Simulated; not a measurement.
# ε₂ of CdWO₄ by LDA, PBEsol and r²SCAN

CdWO₄, monoclinic, space group P2/c (No. 13); a = 5.040 Å, b = 5.870 Å, c = 5.084 Å and β = 91.5°. The same cell was run with LDA, PBEsol and r²SCAN on 4 × 4 × 4 k-points with the bands interpolated in between, for independent particles. The plot shows ε₂ for a field along z.

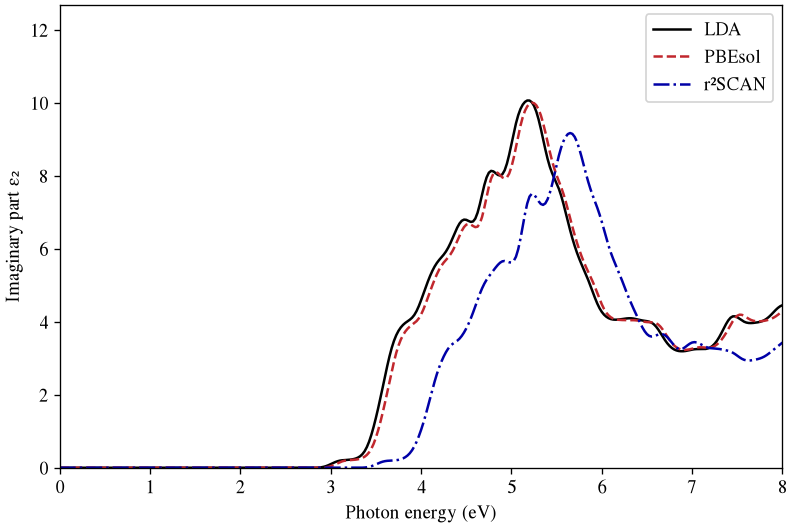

| functional | smallest vertical gap (eV) | ε∞, field along z |
| --- | --- | --- |
| LDA | 2.98 | 5.80 |
| PBEsol | 3.04 | 5.71 |
| r²SCAN | 3.49 | 5.08 |

r²SCAN opens the widest vertical gap, 3.49 eV, 0.51 eV more than LDA, and has the lowest ε∞. Moved up by 0.45 eV, the curve of LDA stays within 12 % of the tallest peak from that of r²SCAN. Excitons are missing, so measured absorption is stronger near its onset. Local fields are left out. All of these functionals as a rule give too small a gap. Spin–orbit coupling, sizeable for W, isn't included.

Values given without a source come from calculations.

Run times and hardware (SCF, optical response and bands, CdWO4, 12 atoms, k-mesh 4×3×4, dense mesh 4×4×4), all on 4 threads of Intel Xeon 6975P-C (Granite Rapids), shared host:

| level | cutoff | wall time |
| --- | --- | --- |
| PBEsol | 420 eV | 37 s |
| LDA | 420 eV | 37 s |
| r2SCAN | 500 eV | 60 s |
